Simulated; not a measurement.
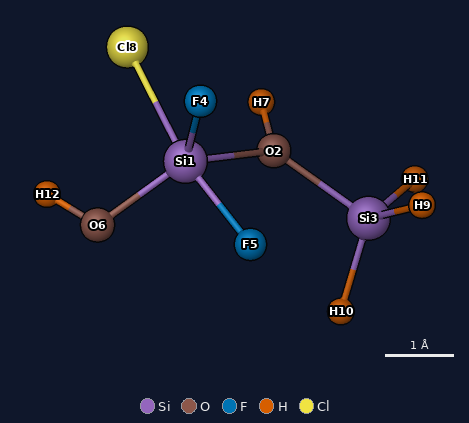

Fig. 1: The structure as given in the input (ball-and-stick view, seen at a tilt; atoms are numbered from 1 in the order of the input).

# Run report: Si2H5ClO2F2, single-point calculation

Si2H5ClO2F2, computed with RKS PBE0-D4/def2-TZVPP.

The geometry is the product side of a reaction. The reaction was set up to form Si1–Cl8 and O2–H7 and to break Si1–O2 and H7–Cl8 (atoms counted from 1 in the order of the input); sticks are drawn by distance alone. The geometry comes from this level: PBE0-D4/def2-TZVP.

Input:
```yaml
crystal:
  periodic: [false, false, false]
  atoms:
    - {symbol: Si, position_ang: [0.668735, 0.945938, 0.393918]}
    - {symbol: O, position_ang: [-0.392264, -0.537796, 0.365275]}
    - {symbol: Si, position_ang: [-1.341638, -1.035648, -0.994931]}
    - {symbol: F, position_ang: [-0.057035, 2.253515, 0.922936]}
    - {symbol: F, position_ang: [0.110308, 1.076175, -1.149242]}
    - {symbol: O, position_ang: [2.232288, 0.930359, -0.047364]}
    - {symbol: H, position_ang: [-0.363206, -1.012526, 1.211817]}
    - {symbol: Cl, position_ang: [1.079007, 0.228187, 2.455908]}
    - {symbol: H, position_ang: [-2.347918, -0.002723, -1.283095]}
    - {symbol: H, position_ang: [-0.444185, -1.368674, -2.111397]}
    - {symbol: H, position_ang: [-1.979603, -2.257374, -0.447975]}
    - {symbol: H, position_ang: [2.835412, 0.780668, 0.684049]}
basis:
  gaussian: {orbitals: def2-TZVPP}
hamiltonian: {xc: pbe0, dispersion: d4}
output: {orbitals: {seedname: orbitals}}
```

Hardware: 4 CPU threads and a GPU, shared host.

Command:
```bash
dft run in.yaml --threads 4 --pin off --events-out ev --progress --plain --max-ram 46080MiB --backend cuda --devices 0, --max-vram 37GiB
```

Log:
```
Functional definition: PBE0
  name "PBE0"
  cite "Adamo & Barone, J. Chem. Phys. 110, 6158 (1999) doi:10.1063/1.478522"
  cite "Perdew, Burke & Ernzerhof, Phys. Rev. Lett. 77, 3865 (1996) doi:10.1103/PhysRevLett.77.3865"
  parent pbe
  parameter a = 0.25
  parameter kappa = 0.804
  parameter beta = 0.06672455060314922
  exchange = (1 - a)*pbe_x(kappa = kappa, mu = beta*pi^2/3) + a*exact_x
  correlation = pbe_c(beta = beta)
1816 factors; their error is unknown
mean field evaluation 1: about -37870.6883 eV, gradient 7.7e1 eV
mean field evaluation 2: about -37860.0261 eV, gradient 1.1e2 eV
mean field evaluation 4: about -37879.2061 eV, gradient 4.4e0 eV
mean field evaluation 8: about -37879.2366 eV, gradient 4.8e-2 eV
mean field evaluation 16: about -37879.3308 eV, gradient 3.3e-5 eV
mean field -37879.33078063 eV, -1392.0397306555 hartree, gradient 3.3e-5 eV, S^2 0.000000; 0 other end points of the search recorded, 0 dependent functions left out
reference -37879.33081612 eV, -1392.0397319599 hartree; 42, 42 occupied and 278, 278 virtual orbitals, 1816 factors
Total energy: -37879.62083859 eV, -1392.0503900889 hartree
```

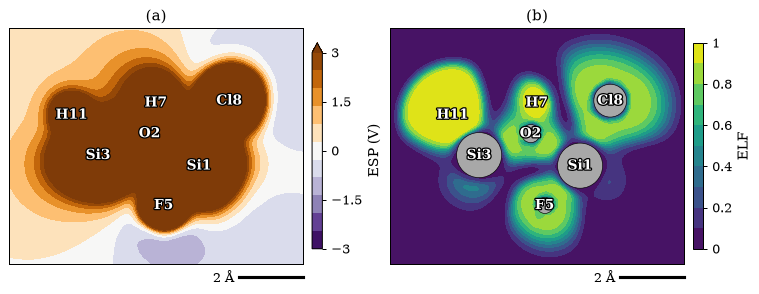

Fig. 2: (a) molecular electrostatic potential; (b) electron localisation function on the plane of atoms Si1, O2 and H7. Grey discs, where drawn, cover atomic cores. Si–F (1.65 Å): the ELF peaks at about 0.85 between the atoms.

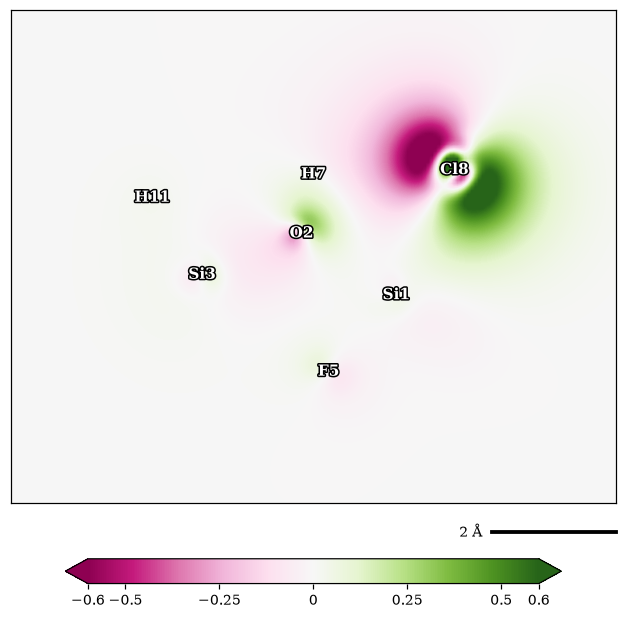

Fig. 3: One frontier orbital on the plane of atoms O2, Si1 and F5 (values in Å⁻³ᐟ²; the overall sign is arbitrary). The HOMO−1, at −8.86 eV.

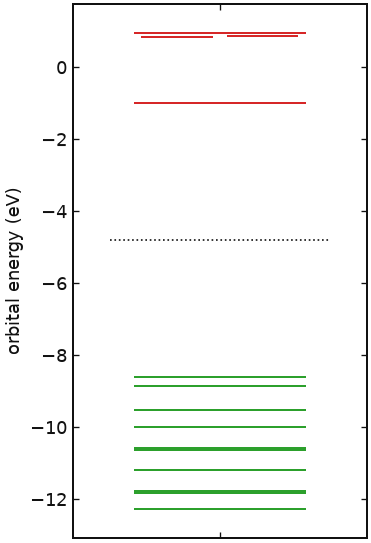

Fig. 4: Orbital energies near the frontier; the dotted line parts filled from empty levels, and levels within 0.02 eV of each other stand side by side. Highest filled −8.62 eV, lowest empty −0.98 eV, 7.64 eV apart.

Summary:

| quantity | value |
| --- | --- |
| outcome | converged |
| total energy | −37879.6208 eV |
| mean-field energy | −37879.3308 eV |
| dispersion energy | −0.2900 eV |
| SCF solution under orbital rotations | stable |
| HOMO | −8.62 eV |
| LUMO | −0.98 eV |
| wall time | 2.5 s (CPU time 3 s) |
| peak memory | 0.88 GiB |

Hardware: one NVIDIA H100 GPU, with 4 threads of AMD EPYC 7R13. The machine and GPU were shared, and the program was a development build.
